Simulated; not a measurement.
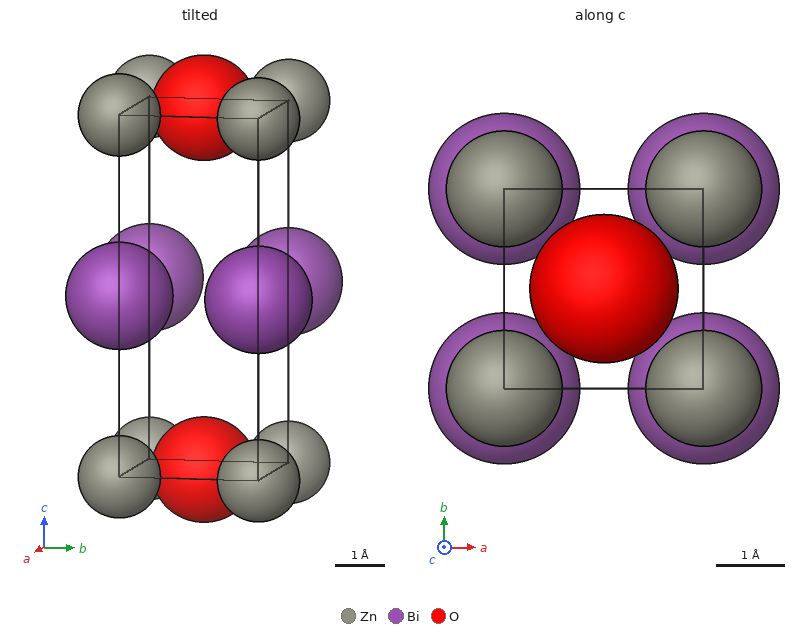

The crystal in a space-filling representation, seen slightly off an axis and along the c axis. Lines trace the edges of the conventional unit cell. Cell: a = 2.96 Å, b = 2.96 Å, c = 7.59 Å, α = 90.00°, β = 90.00°, γ = 90.00°.

Provenance: a structure type filled with these elements by a generator (whether the compound takes this form wasn't checked). Earlier steps of the study, as a rule a relaxation of our own, may have changed the cell and positions, so they can lie some per cent off the listed ones. The program was used for an electronic-structure calculation on it.

Caption:

Formula: ZnBiO. The atoms follow space group P4/mmm (No. 123); the Bravais lattice is primitive tetragonal. One cell contains 1 Zn, 1 Bi, 1 O, 3 atoms in all. The neighbours of Zn are four O in a square planar arrangement at about 2.1 Å. Each Bi has four Bi in a square planar arrangement at about 3.0 Å. O is coordinated by four Zn in a square planar arrangement at about 2.1 Å.

Level of theory and settings: unnamed code, DFT PBE, scalar-relativistic, plane waves, PAW, wavefunction cutoff 420 eV, a 16×16×6 grid in reciprocal space, Gaussian smearing of 0.1 eV, no spin polarisation.

Predict the gap.

A metal: bands cross the Fermi level.

How charged are the atoms, by the Bader scheme?

Zn +1.19 e; Bi +0.04 e; O -1.23 e.

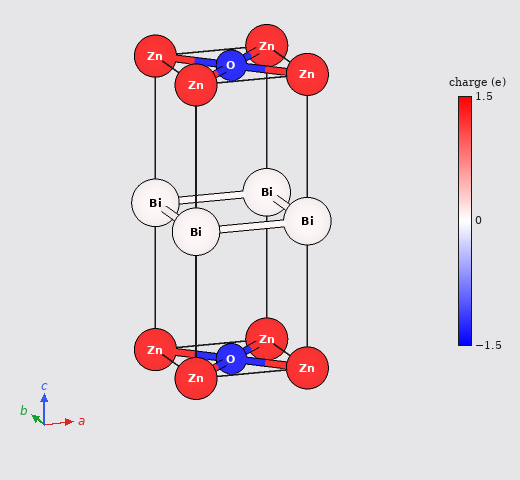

The atoms coloured by those charges. The run's cell of 3 atoms is drawn.

Is this the optimised geometry for these settings?

Yes. All forces vanish to within 0.01 eV/Å. The pressure is 0.0 GPa, close to zero.

Run time: the PBE single point behind this (3 atoms in its input) needed 46 s (wall time) on one thread of Intel Xeon at 2.6 GHz (Ice Lake), with a peak memory of 0.65 GiB. Command: `dft run input.yaml --threads 1 --pin off --max-ram 2560MiB --backend cpu --events-out ev --progress --plain --runs-dir out`. The host was shared with other jobs. The program was a development build.
